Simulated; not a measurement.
# Co₃Sn₂: geometry relaxation (part 1 of 3)

Co₃Sn₂ (P-6m2, 5 atoms in the cell), computed with DFT PBEsol, scalar-relativistic, plane waves, PAW, spin-polarised.

The structure derives from a Materials Project entry. It belongs to a series of runs on one base structure; here: relaxed functional: PBEsol. Figures and captions count atoms from 1; the log counts them from 0 in places.

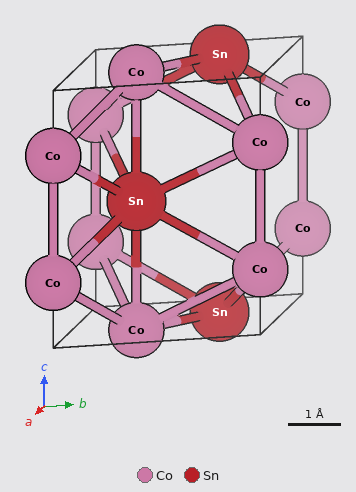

**Figure 1.** The input geometry (ball-and-stick view of the cell of the calculation, seen slightly off an axis). An atom can appear more than once, as a periodic image. Near neighbours in the periodic cell (some may lie outside the picture): Co has 5 Co at 2.50 to 2.76 Å and 6 Sn at 2.74 to 2.76 Å; Co has 6 Co at 2.76 Å and 5 Sn at 2.44 to 2.53 Å; Sn has 8 Co at 2.53 to 2.74 Å; Sn has 9 Co at 2.44 to 2.76 Å.

Input file
```yaml
crystal:
  lattice:
    - [4.2229921449, 0.0, 0.0]
    - [-2.1114960725, 3.6572184775, 0.0]
    - [0.0, 0.0, 5.066854]
  atoms:
    - { symbol: Co, position: [0.0, 0.0, 0.746357], spin: 1.25 }
    - { symbol: Co, position: [0.0, 0.0, 0.253643], spin: 1.25 }
    - { symbol: Co, position: [0.6666666667, 0.3333333333, 0.0], spin: 0.55 }
    - { symbol: Sn, position: [0.6666666667, 0.3333333333, 0.5] }
    - { symbol: Sn, position: [0.3333333333, 0.6666666667, 0.0] }
basis:
  ecutwfc: 420
kpoints:
  mp_grid: { grid: [12, 12, 8] }
hamiltonian:
  xc: pbesol
scf:
  occupations: { method: gaussian, width: 0.1 }
output:
  forces: true
  stress: true
  eigenvalues: true
  populations: true
magnetization:
  spin_polarized: true
relax:
  adjacent_minimum: "off"
  f_tol: 0.01
  max_steps: 60
  cell: { stress_tol: 0.05 }
```

Hardware: 1 thread of Intel Xeon @ 2.50GHz (Skylake/Cascade Lake), 189 GiB of memory available, shared host.

Launched with:
```bash
dft run input.yaml --threads 1 --pin off --max-ram 2560MiB --backend cpu --events-out ev --progress --plain --runs-dir out
```

What the program printed
```
Engine: dft, x86_64-unknown-linux-gnu
Pseudopotentials: kind: paw
Pseudopotential: Co, paw, valence charge 17, recommended cutoff 420 eV (normal), Co.paw
Pseudopotential: Sn, paw, valence charge 14, recommended cutoff 420 eV (normal), Sn.paw
Functional definition: PBEsol
  exchange = pbesol_x
  correlation = pbesol_c
Crystal: 5 atoms, lattice volume = 78.255 Å³
Basis set: ecut = 420 eV, 1499 PW (Γ), exchange–correlation on 60×60×72 points (8 copies of the dense FFT grid, shifted against one another)
Bands: 50, of which v1, the nominal top of the filled ones, is band 40 counted from 1 (39 counted from 0)
Symmetry: 12 space group operations
Space group: P-6m2 (ITA 187), of the structure as read, at distance tolerance 4.3e-5 Å
Magnetic group: BNS 187.209 (UNI 1439), of the structure as read, at distance tolerance 4.3e-5 Å
k-points: 95 of 1152 (time reversal used)
Non-local potential: Co, projectors of the file, l = 0: 3, l = 1: 2, l = 2: 3, l = 3: 1
Non-local potential: Sn, projectors of the file, l = 0: 2, l = 1: 2, l = 2: 2, l = 3: 2
PAW form: soft (Blöchl's): semilocal exchange-correlation on the pseudo side does not see the compensation charge
PAW frozen core: Co, regenerated for the run's functional, and the local potential with it (the file was generated under x = pbe(κ = 0.804, μ = 0.2195149727645171), c = pbe(β = 0.06672455060314922))
PAW frozen core: Sn, regenerated for the run's functional, and the local potential with it (the file was generated under x = pbe(κ = 0.804, μ = 0.2195149727645171), c = pbe(β = 0.06672455060314922))
PAW one-centre angular grid: Co, 590 points (default); XC on 64 Gauss nodes
PAW one-centre angular grid: Sn, 590 points (default); XC on 64 Gauss nodes
Initial density: superposition of atomic densities (chi_scale 0.1, normalization cell)
Starting moments: Σ|m| = 3.05 μB on 3 of 5 sites
Initial wavefunctions: pseudopotential atomic-orbital guess
Functional: x = pbesol(κ = 0.804, μ = 0.12345679012345678), c = pbesol(β = 0.046)
iter 1 solved again at ethr=2.48e-3 eV; its pass at ethr=3.10e-3 eV (dr2=1.96e0 eV) is discarded
SCF iter   1: F=—  HF=-27174.766851 eV  |F-HF|=—  |Δ(HF+E_count)|=         —  Δρ=3.71e-2 (↑1.80e-2 ↓3.71e-2)  dr2=1.97e0  dr2_m=2.15e-1  M=3.073 μB ∫|m|=3.355 μB  β_m=0.30  ethr=2.48e-3  ⟨swp⟩=1.1  Hψ=47268  notcnv=0
Mixer restart at iter 1: flushing history
preconditioner: auto → Kerker (q_TF=auto, 2.733 Å⁻¹)  [metal: Δε(μ)=0.001 eV  Ē_g=13.267 eV  σ=0.100 eV  W_gap=0.00  n_scr=22 (ndim 8)  ℏωp=31.1 eV  f_vac=0.000  D(μ)=10.08/eV (n_scr^D=156)]
spin=Collinear: Kerker preconditioning applied to the charge; magnetization (m = ρ↑ − ρ↓) channel mixes plain (no charge-response kernel on spin).
SCF iter   2: F=—  HF=-27175.600100 eV  |F-HF|=—  |Δ(HF+E_count)|=   8.33e-1  Δρ=2.23e-2 (↑2.23e-2 ↓1.96e-2)  dr2=1.96e0  dr2_m=1.15e-1  M=3.028 μB ∫|m|=3.355 μB  β_m=0.51  ethr=2.48e-3  ⟨swp⟩=2.0  Hψ=11361  notcnv=0
SCF iter   3: F=—  HF=-27177.464195 eV  |F-HF|=—  |Δ(HF+E_count)|=    1.86e0  Δρ=1.91e-2 (↑1.91e-2 ↓1.57e-2)  dr2=1.82e0  dr2_m=2.62e-2  M=2.936 μB ∫|m|=3.324 μB  β_m=0.76  ethr=2.48e-3  ⟨swp⟩=2.1  Hψ=11468  notcnv=0  defer=12
SCF iter   4: F=—  HF=-27178.480178 eV  |F-HF|=—  |Δ(HF+E_count)|=    1.02e0  Δρ=1.52e-2 (↑9.70e-3 ↓1.52e-2)  dr2=7.14e-1  dr2_m=1.13e-2  M=2.686 μB ∫|m|=3.172 μB  β_m=0.78  ethr=2.31e-3  ⟨swp⟩=3.0  Hψ=14594  notcnv=0  defer=683
SCF iter   5: F=—  HF=-27178.304225 eV  |F-HF|=—  |Δ(HF+E_count)|=   1.76e-1  Δρ=1.71e-2 (↑1.71e-2 ↓1.52e-2)  dr2=4.89e-1  dr2_m=3.43e-3  M=2.589 μB ∫|m|=3.067 μB  β_m=0.77  ethr=9.04e-4  ⟨swp⟩=3.0  Hψ=16231  notcnv=0  defer=680
SCF iter   6: F=—  HF=-27178.370818 eV  |F-HF|=—  |Δ(HF+E_count)|=   6.66e-2  Δρ=1.45e-2 (↑1.45e-2 ↓1.20e-2)  dr2=3.37e-1  dr2_m=1.49e-3  M=2.591 μB ∫|m|=3.060 μB  β_m=0.82  ethr=6.19e-4  ⟨swp⟩=2.0  Hψ=12929  notcnv=0  defer=680
SCF iter   7: F=—  HF=-27178.357771 eV  |F-HF|=—  |Δ(HF+E_count)|=         —  Δρ=3.05e-3 (↑3.05e-3 ↓1.51e-3)  dr2=6.49e-3  dr2_m=2.59e-3  M=2.581 μB ∫|m|=3.041 μB  β_m=0.82  ethr=4.26e-4  ⟨swp⟩=2.0  Hψ=13853  notcnv=0  defer=685
Mixer restart at iter 7: flushing history
SCF iter   8: F=—  HF=-27178.359290 eV  |F-HF|=—  |Δ(HF+E_count)|=   1.52e-3  Δρ=2.80e-3 (↑2.18e-3 ↓2.80e-3)  dr2=1.13e-2  dr2_m=1.56e-4  M=2.579 μB ∫|m|=3.034 μB  β_m=0.82  ethr=8.21e-6  ⟨swp⟩=2.0  Hψ=18626  notcnv=0  defer=686
SCF iter   9: F=—  HF=-27178.357377 eV  |F-HF|=—  |Δ(HF+E_count)|=   1.91e-3  Δρ=1.14e-3 (↑1.14e-3 ↓7.70e-4)  dr2=2.01e-3  dr2_m=8.61e-5  M=2.576 μB ∫|m|=3.030 μB  β_m=0.77  ethr=8.21e-6  ⟨swp⟩=2.0  Hψ=17875  notcnv=0  defer=683
SCF iter  10: F=—  HF=-27178.357072 eV  |F-HF|=—  |Δ(HF+E_count)|=   3.05e-4  Δρ=6.09e-4 (↑6.09e-4 ↓3.95e-4)  dr2=6.70e-4  dr2_m=1.36e-5  M=2.577 μB ∫|m|=3.030 μB  β_m=0.78  ethr=2.55e-6  ⟨swp⟩=2.0  Hψ=11994  notcnv=0  defer=683
SCF iter  11: F=—  HF=-27178.357031 eV  |F-HF|=—  |Δ(HF+E_count)|=   4.07e-5  Δρ=4.34e-4 (↑4.19e-4 ↓4.34e-4)  dr2=4.23e-4  dr2_m=1.98e-7  M=2.578 μB ∫|m|=3.030 μB  β_m=0.65  ethr=8.48e-7  ⟨swp⟩=2.0  Hψ=13899  notcnv=0  defer=683
SCF iter  12: F=—  HF=-27178.356989 eV  |F-HF|=—  |Δ(HF+E_count)|=   4.18e-5  Δρ=1.90e-4 (↑9.41e-5 ↓1.90e-4)  dr2=5.96e-5  dr2_m=3.46e-6  M=2.579 μB ∫|m|=3.032 μB  β_m=0.78  ethr=5.36e-7  ⟨swp⟩=2.0  Hψ=11739  notcnv=0  defer=683
SCF iter  13: F=—  HF=-27178.356985 eV  |F-HF|=—  |Δ(HF+E_count)|=   4.43e-6  Δρ=9.20e-5 (↑3.99e-5 ↓9.20e-5)  dr2=1.12e-5  dr2_m=6.93e-7  M=2.581 μB ∫|m|=3.034 μB  β_m=0.84  ethr=7.55e-8  ⟨swp⟩=2.0  Hψ=12423  notcnv=0  defer=683
SCF iter  14: F=—  HF=-27178.356985 eV  |F-HF|=—  |Δ(HF+E_count)|=   6.41e-7  Δρ=4.75e-5 (↑3.96e-5 ↓4.75e-5)  dr2=3.70e-6  dr2_m=1.32e-7  M=2.581 μB ∫|m|=3.034 μB  β_m=0.92  ethr=1.42e-8  ⟨swp⟩=2.0  Hψ=12064  notcnv=0  defer=683
SCF iter  15: F=—  HF=-27178.356985 eV  |F-HF|=—  |Δ(HF+E_count)|=   2.61e-7  Δρ=6.47e-6 (↑6.45e-6 ↓6.47e-6)  dr2=6.29e-8  dr2_m=7.97e-9  M=2.581 μB ∫|m|=3.034 μB  β_m=0.96  ethr=4.69e-9  ⟨swp⟩=2.0  Hψ=11746  notcnv=0  defer=683
SCF iter  16: F=—  HF=-27178.356985 eV  |F-HF|=—  |Δ(HF+E_count)|=   9.60e-9  Δρ=4.51e-6 (↑4.03e-6 ↓4.51e-6)  dr2=3.53e-8  dr2_m=1.61e-9  M=2.581 μB ∫|m|=3.034 μB  β_m=0.96  ethr=7.97e-11  ⟨swp⟩=2.1  Hψ=11729  notcnv=0  defer=683
SCF iter  17: F=-27178.356985 eV  HF=-27178.356985 eV  |F-HF|=4.98e-8  |Δ(HF+E_count)|=   2.72e-9  Δρ=6.43e-6 (↑2.80e-6 ↓6.43e-6)  dr2=5.77e-8  dr2_m=2.64e-9  M=2.581 μB ∫|m|=3.034 μB  ethr=4.46e-11  ⟨swp⟩=8.8  Hψ=38118  notcnv=0
SCF 1 converged in 17 iterations: F = -27178.356985 eV  dr2 = 5.77e-8
  greatest PAW one-centre occupation: 1.002 electrons in one spin orbital (limit 2), on the Co atom at site 1 (counted from 0), in its partial waves of l = 1
relax step   1: F+E_penalty+E_count = -27178.35698507 eV  Δ(F+E_penalty+E_count) = +0.000e0 eV  max|allowed force component| = 1.580e-3 eV/Å  Δτ_max = 0.0000 Å  P = -5.884 GPa  Ω = 78.255 Å³  (17 SCF iters, dr2 threshold 1.00e-7 eV, accepted)
Crystal: 5 atoms, lattice volume = 74.627 Å³
Basis set: ecut = 420 eV, 1427 PW (Γ), exchange–correlation on 60×60×72 points (8 copies of the dense FFT grid, shifted against one another)
Initial density: handed on by an earlier stage of this run
Starting moments: Σ|m| = 3.05 μB on 3 of 5 sites; this step starts from the density that it was given
Initial wavefunctions: those handed on with the density
iter 1 solved again at ethr=2.48e-5 eV; its pass at ethr=3.10e-3 eV (dr2=1.96e-2 eV) is discarded
SCF iter   1: F=—  HF=-27178.424346 eV  |F-HF|=—  |Δ(HF+E_count)|=         —  Δρ=9.15e-3 (↑9.15e-3 ↓4.08e-3)  dr2=2.17e-2  dr2_m=2.69e-2  M=2.410 μB ∫|m|=2.829 μB  β_m=0.30  ethr=2.48e-5  ⟨swp⟩=2.2  Hψ=45947  notcnv=0
preconditioner: auto → Kerker (q_TF=auto, 2.754 Å⁻¹)  [metal: Δε(μ)=0.011 eV  Ē_g=14.112 eV  σ=0.100 eV  W_gap=0.06  n_scr=22 (ndim 8)  ℏωp=31.9 eV  f_vac=0.008  D(μ)=5.44/eV (n_scr^D=58)]
spin=Collinear: Kerker preconditioning applied to the charge; magnetization (m = ρ↑ − ρ↓) channel mixes plain (no charge-response kernel on spin).
SCF iter   2: F=—  HF=-27178.416645 eV  |F-HF|=—  |Δ(HF+E_count)|=   7.70e-3  Δρ=5.56e-3 (↑5.27e-3 ↓5.56e-3)  dr2=9.49e-3  dr2_m=1.88e-2  M=2.385 μB ∫|m|=2.801 μB  β_m=0.60  ethr=2.48e-5  ⟨swp⟩=2.0  Hψ=11642  notcnv=0
SCF iter   3: F=—  HF=-27178.423182 eV  |F-HF|=—  |Δ(HF+E_count)|=   6.54e-3  Δρ=3.98e-3 (↑3.32e-3 ↓3.98e-3)  dr2=6.94e-3  dr2_m=8.59e-3  M=2.340 μB ∫|m|=2.750 μB  β_m=0.56  ethr=1.20e-5  ⟨swp⟩=2.0  Hψ=11807  notcnv=0
SCF iter   4: F=—  HF=-27178.423217 eV  |F-HF|=—  |Δ(HF+E_count)|=   3.50e-5  Δρ=1.20e-3 (↑4.98e-4 ↓1.20e-3)  dr2=2.55e-3  dr2_m=3.20e-4  M=2.297 μB ∫|m|=2.698 μB  β_m=0.71  ethr=8.79e-6  ⟨swp⟩=2.0  Hψ=11975  notcnv=0
SCF iter   5: F=—  HF=-27178.422483 eV  |F-HF|=—  |Δ(HF+E_count)|=   7.34e-4  Δρ=9.01e-4 (↑8.14e-4 ↓9.01e-4)  dr2=1.20e-3  dr2_m=2.89e-6  M=2.288 μB ∫|m|=2.685 μB  β_m=0.85  ethr=3.22e-6  ⟨swp⟩=2.0  Hψ=12519  notcnv=0
SCF iter   6: F=—  HF=-27178.422828 eV  |F-HF|=—  |Δ(HF+E_count)|=   3.45e-4  Δρ=9.92e-4 (↑6.60e-4 ↓9.92e-4)  dr2=1.18e-3  dr2_m=2.60e-5  M=2.293 μB ∫|m|=2.690 μB  β_m=0.84  ethr=1.52e-6  ⟨swp⟩=2.0  Hψ=12363  notcnv=0  defer=1
SCF iter   7: F=—  HF=-27178.422811 eV  |F-HF|=—  |Δ(HF+E_count)|=   1.68e-5  Δρ=2.51e-4 (↑1.58e-4 ↓2.51e-4)  dr2=2.59e-5  dr2_m=2.44e-5  M=2.296 μB ∫|m|=2.693 μB  β_m=0.92  ethr=1.49e-6  ⟨swp⟩=2.0  Hψ=11854  notcnv=0
SCF iter   8: F=—  HF=-27178.422818 eV  |F-HF|=—  |Δ(HF+E_count)|=   6.58e-6  Δρ=2.29e-4 (↑1.55e-4 ↓2.29e-4)  dr2=8.37e-5  dr2_m=1.35e-6  M=2.300 μB ∫|m|=2.697 μB  β_m=0.92  ethr=3.28e-8  ⟨swp⟩=2.0  Hψ=17217  notcnv=0
SCF iter   9: F=—  HF=-27178.422814 eV  |F-HF|=—  |Δ(HF+E_count)|=   4.00e-6  Δρ=5.71e-5 (↑3.07e-5 ↓5.71e-5)  dr2=5.38e-6  dr2_m=1.34e-7  M=2.299 μB ∫|m|=2.697 μB  β_m=0.86  ethr=3.28e-8  ⟨swp⟩=2.0  Hψ=12697  notcnv=0
SCF iter  10: F=—  HF=-27178.422814 eV  |F-HF|=—  |Δ(HF+E_count)|=   2.29e-7  Δρ=1.42e-5 (↑1.00e-5 ↓1.42e-5)  dr2=5.23e-7  dr2_m=1.02e-8  M=2.299 μB ∫|m|=2.697 μB  β_m=0.87  ethr=6.81e-9  ⟨swp⟩=1.7  Hψ=10187  notcnv=0
SCF iter  11: F=—  HF=-27178.422814 eV  |F-HF|=—  |Δ(HF+E_count)|=   3.24e-8  Δρ=2.19e-5 (↑8.13e-6 ↓2.19e-5)  dr2=4.46e-7  dr2_m=3.60e-8  M=2.299 μB ∫|m|=2.697 μB  β_m=0.94  ethr=6.61e-10  ⟨swp⟩=2.0  Hψ=12160  notcnv=0
SCF iter  12: F=—  HF=-27178.422814 eV  |F-HF|=—  |Δ(HF+E_count)|=   4.09e-8  Δρ=1.62e-5 (↑5.94e-6 ↓1.62e-5)  dr2=2.63e-7  dr2_m=1.91e-8  M=2.299 μB ∫|m|=2.697 μB  β_m=0.97  ethr=5.65e-10  ⟨swp⟩=1.0  Hψ=9510  notcnv=0
iter 13 did not close the SCF: its close was put off until two iterations running show no level that it waits for move by more than its bar (scf_convergence_deferred on its scf_iter line)
SCF iter  13: F=-27178.422814 eV  HF=-27178.422814 eV  |F-HF|=2.22e-8  |Δ(HF+E_count)|=   9.40e-9  Δρ=4.98e-6 (↑2.04e-6 ↓4.98e-6)  dr2=2.59e-8  dr2_m=2.12e-9  M=2.299 μB ∫|m|=2.697 μB  β_m=0.98  ethr=3.33e-10  ⟨swp⟩=3.3  Hψ=31173  notcnv=0
iter 14 did not close the SCF: its close was put off until two iterations running show no level that it waits for move by more than its bar (scf_convergence_deferred on its scf_iter line)
SCF iter  14: F=-27178.422814 eV  HF=-27178.422814 eV  |F-HF|=4.62e-9  |Δ(HF+E_count)|=   2.36e-9  Δρ=1.68e-6 (↑8.65e-7 ↓1.68e-6)  dr2=4.96e-9  dr2_m=1.35e-10  M=2.299 μB ∫|m|=2.697 μB  β_m=0.99  ethr=3.28e-11  ⟨swp⟩=1.3  Hψ=21069  notcnv=0
SCF iter  15: F=-27178.422814 eV  HF=-27178.422814 eV  |F-HF|=6.03e-9  |Δ(HF+E_count)|=  3.64e-11  Δρ=1.99e-6 (↑1.09e-6 ↓1.99e-6)  dr2=6.43e-9  dr2_m=1.58e-10  M=2.299 μB ∫|m|=2.697 μB  ethr=6.28e-12  ⟨swp⟩=1.0  Hψ=19760  notcnv=0
the search or the solves at the SCF's close seem to have found levels that the self-consistency loop had missed (the run counts 2). By its estimate they hold under 1e-12 electrons; where the run keeps them, the occupations were computed again with them
SCF 2 converged in 15 iterations: F = -27178.422814 eV  dr2 = 6.43e-9
relax step   2: F+E_penalty+E_count = -27178.42281368 eV  Δ(F+E_penalty+E_count) = -6.583e-2 eV  max|allowed force component| = 6.621e-3 eV/Å  Δτ_max = 0.0012 Å  P = +0.645 GPa  Ω = 74.627 Å³  energy of the carried Pulay correction = +2.970e-3 eV  (15 SCF iters, dr2 threshold 5.00e-7 eV, accepted)
Crystal: 5 atoms, lattice volume = 74.973 Å³
iter 1 solved again at ethr=4.06e-7 eV; its pass at ethr=3.10e-3 eV (dr2=3.21e-4 eV) is discarded
SCF iter   1: F=—  HF=-27178.423250 eV  |F-HF|=—  |Δ(HF+E_count)|=         —  Δρ=9.38e-4 (↑9.38e-4 ↓3.79e-4)  dr2=3.95e-4  dr2_m=2.02e-4  M=2.310 μB ∫|m|=2.712 μB  β_m=0.65  ethr=4.06e-7  ⟨swp⟩=2.0  Hψ=40134  notcnv=0
preconditioner: auto → Kerker (q_TF=auto, 2.366 Å⁻¹)  [metal: Δε(μ)=0.012 eV  Ē_g=14.110 eV  σ=0.100 eV  W_gap=0.07  n_scr=20 (ndim 8)  ℏωp=31.8 eV  f_vac=0.012  D(μ)=5.02/eV (n_scr^D=52)]
spin=Collinear: Kerker preconditioning applied to the charge; magnetization (m = ρ↑ − ρ↓) channel mixes plain (no charge-response kernel on spin).
SCF iter   2: F=—  HF=-27178.423087 eV  |F-HF|=—  |Δ(HF+E_count)|=   1.63e-4  Δρ=5.33e-4 (↑3.28e-4 ↓5.33e-4)  dr2=2.51e-4  dr2_m=2.39e-5  M=2.310 μB ∫|m|=2.711 μB  β_m=0.42  ethr=4.06e-7  ⟨swp⟩=2.0  Hψ=17068  notcnv=0
SCF iter   3: F=—  HF=-27178.423145 eV  |F-HF|=—  |Δ(HF+E_count)|=   5.80e-5  Δρ=3.41e-4 (↑2.71e-4 ↓3.41e-4)  dr2=3.27e-5  dr2_m=6.01e-5  M=2.314 μB ∫|m|=2.715 μB  β_m=0.71  ethr=3.18e-7  ⟨swp⟩=2.0  Hψ=12354  notcnv=0
SCF iter   4: F=—  HF=-27178.423254 eV  |F-HF|=—  |Δ(HF+E_count)|=   1.10e-4  Δρ=2.69e-4 (↑1.14e-4 ↓2.69e-4)  dr2=4.31e-5  dr2_m=2.27e-5  M=2.320 μB ∫|m|=2.722 μB  β_m=0.42  ethr=4.13e-8  ⟨swp⟩=2.0  Hψ=16757  notcnv=0
SCF iter   5: F=—  HF=-27178.423278 eV  |F-HF|=—  |Δ(HF+E_count)|=   2.38e-5  Δρ=1.43e-4 (↑1.43e-4 ↓9.81e-5)  dr2=5.93e-6  dr2_m=8.82e-6  M=2.323 μB ∫|m|=2.726 μB  β_m=0.85  ethr=4.13e-8  ⟨swp⟩=2.0  Hψ=13063  notcnv=0
SCF iter   6: F=—  HF=-27178.423281 eV  |F-HF|=—  |Δ(HF+E_count)|=   3.00e-6  Δρ=9.74e-5 (↑9.74e-5 ↓4.31e-5)  dr2=6.59e-6  dr2_m=6.02e-7  M=2.327 μB ∫|m|=2.730 μB  β_m=0.67  ethr=7.51e-9  ⟨swp⟩=2.1  Hψ=17021  notcnv=0
SCF iter   7: F=—  HF=-27178.423279 eV  |F-HF|=—  |Δ(HF+E_count)|=   2.46e-6  Δρ=1.25e-5 (↑1.25e-5 ↓1.11e-5)  dr2=2.60e-7  dr2_m=1.71e-8  M=2.327 μB ∫|m|=2.730 μB  β_m=0.79  ethr=7.51e-9  ⟨swp⟩=2.0  Hψ=16567  notcnv=0
SCF iter   8: F=—  HF=-27178.423279 eV  |F-HF|=—  |Δ(HF+E_count)|=   4.22e-7  Δρ=5.01e-6 (↑3.83e-6 ↓5.01e-6)  dr2=3.27e-8  dr2_m=7.63e-9  M=2.326 μB ∫|m|=2.730 μB  β_m=0.89  ethr=3.29e-10  ⟨swp⟩=2.0  Hψ=16559  notcnv=0
SCF iter   9: F=-27178.423279 eV  HF=-27178.423279 eV  |F-HF|=2.34e-7  |Δ(HF+E_count)|=   9.71e-8  Δρ=1.27e-5 (↑6.60e-6 ↓1.27e-5)  dr2=2.62e-7  dr2_m=7.47e-9  M=2.326 μB ∫|m|=2.729 μB  ethr=4.14e-11  ⟨swp⟩=1.5  Hψ=27553  notcnv=0
the search or the solves at the SCF's close seem to have found levels that the self-consistency loop had missed (the run counts 1). By its estimate they hold under 1e-12 electrons; where the run keeps them, the occupations were computed again with them
SCF 3 converged in 9 iterations: F = -27178.423279 eV  dr2 = 2.62e-7
relax step   3: F+E_penalty+E_count = -27178.42327906 eV  Δ(F+E_penalty+E_count) = -4.654e-4 eV  max|allowed force component| = 4.798e-3 eV/Å  Δτ_max = 0.0001 Å  P = -0.062 GPa  Ω = 74.973 Å³  energy of the carried Pulay correction = +2.679e-3 eV  (9 SCF iters, dr2 threshold 5.00e-7 eV, accepted)
Crystal: 5 atoms, lattice volume = 74.946 Å³
iter 1 solved again at ethr=2.75e-9 eV; its pass at ethr=3.10e-3 eV (dr2=2.17e-6 eV) is discarded
```

Time and hardware: the PBEsol cell relaxation behind this (5 atoms in its input) took 17 min (wall time) on one thread of Intel Xeon at 2.5 GHz (Skylake/Cascade Lake). The machine was shared with other jobs. The program was a development build.
